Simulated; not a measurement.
# How the field shapes the ²⁷Al line of AlPO₄

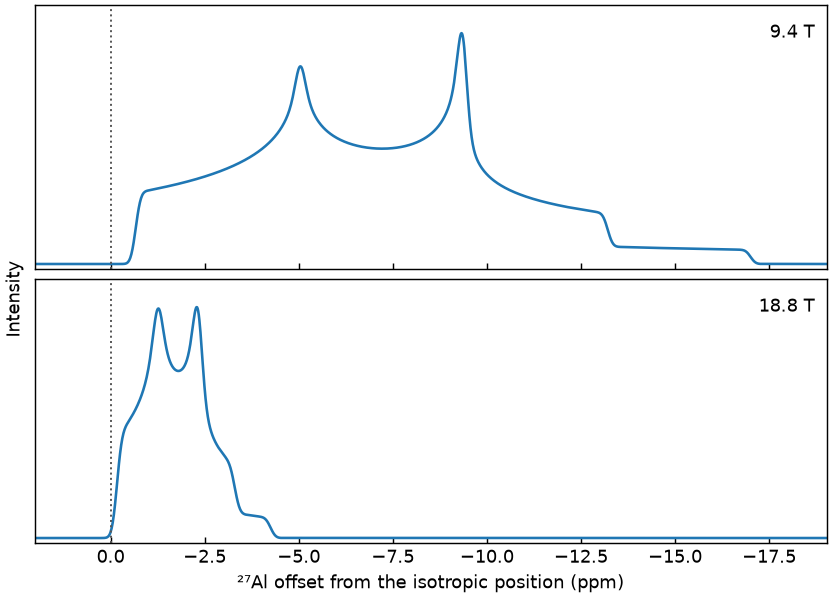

AlPO₄, hexagonal, space group P6₄22 (No. 181). The field gradients at the nuclei come from a PBEsol calculation by the program. ²⁷Al has spin 5/2. Drawn is its central transition under fast spinning, to second order in the quadrupolar coupling, with 0.25 ppm of broadening; dotted lines mark the isotropic shift.

```
site        neighbours  atoms in the computed cell  C_Q (MHz)     η
  Al  four O at 1.73 Å                           3       3.45  0.47
```

The steps and horns of the line aren't separate sites; they belong to crystallites turned differently against the field. The second-order effect pulls the line to the right of its isotropic position, the centre of gravity of Al by 7.0 ppm at 9.4 T and by 1.8 ppm at 18.8 T. In ppm it falls with the square of the field, so the line also narrows by the same factor, 4.0. NMR of AlPO₄ has been measured on another structure (R3̄).

Cost of the run (SCF and fields at the nuclei, PBEsol, AlPO4, 18 atoms, k-mesh 4×4×2, cutoff 420 eV): 2.8 s of wall time on 4 threads of Arm Neoverse V1, shared host.
